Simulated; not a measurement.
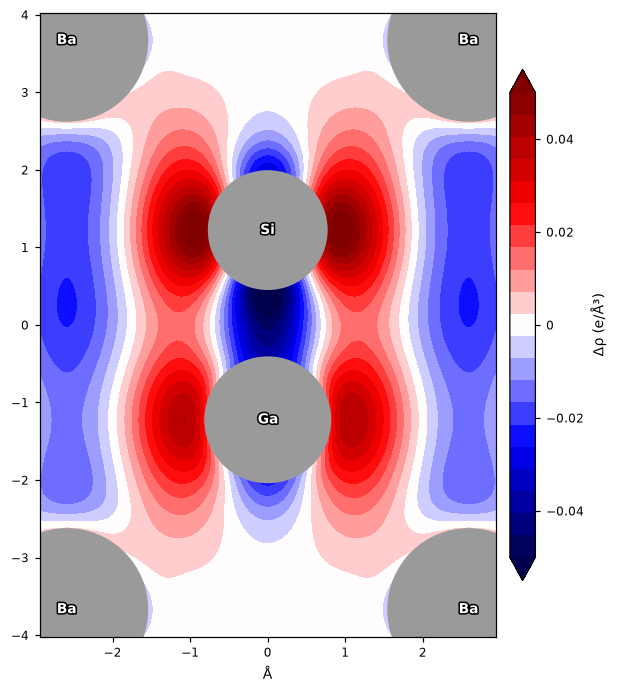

The picture shows: BaGaSi. Density of the crystal less the densities of its Ba sublattice and of the rest (Ga and Si), each computed alone with the atoms in place (the rest with spin, the Ba sublattice without): a map on the (110) plane of the conventional cell, with grey discs over the atomic cores. Cores are masked to 1.0 Å (Ba), 0.8 Å (Ga) and 0.8 Å (Si).

Space group P-6m2. The cell comes from a database of computed structures, not from a measurement.

All numbers below come from DFT PBE, scalar-relativistic, plane waves, PAW.

In a PAW calculation such maps are meaningful between the atoms, not at the nuclei.

```xyz
3
Lattice="4.2378 0.0000 0.0000 -2.1189 3.6700 0.0000 0.0000 0.0000 5.1821" Properties=species:S:1:pos:R:3 pbc="T T T"
Ba    0.0000    0.0000    0.0000
Ga    0.0000    2.4467    2.5911
Si    2.1189    1.2233    2.5911
```

> Which way does charge flow, and where does it go?

Over the whole cell, outside the masked cores, the largest gain, 0.05 e/Å³, lies 0.9 Å from a silicon nucleus, and the largest loss, 0.06 e/Å³, lies 0.9 Å from a silicon nucleus and 1.5 Å from a gallium one.
- About 0.5 e is rearranged for each Ba atom.
- By Bader's partition Ba carries +1.10 e, so it gives electrons to the rest. Among metals such charges hang on how the charge between the atoms is shared out.

> How much energy binds the Ba sublattice to the rest, with both frozen?

E(crystal) − E(Ba sublattice) − E(rest) is −3.3 eV for each Ba atom (negative: bound). The references are the frozen sublattices, not the elements, so this isn't a formation energy. A moment in a sublattice run without spin would make it less negative.

Run times: 62 s (whole crystal), 84 s (the rest) and 9.5 s (sublattice Ba), on 1 thread of Arm Neoverse N1, on a shared host.
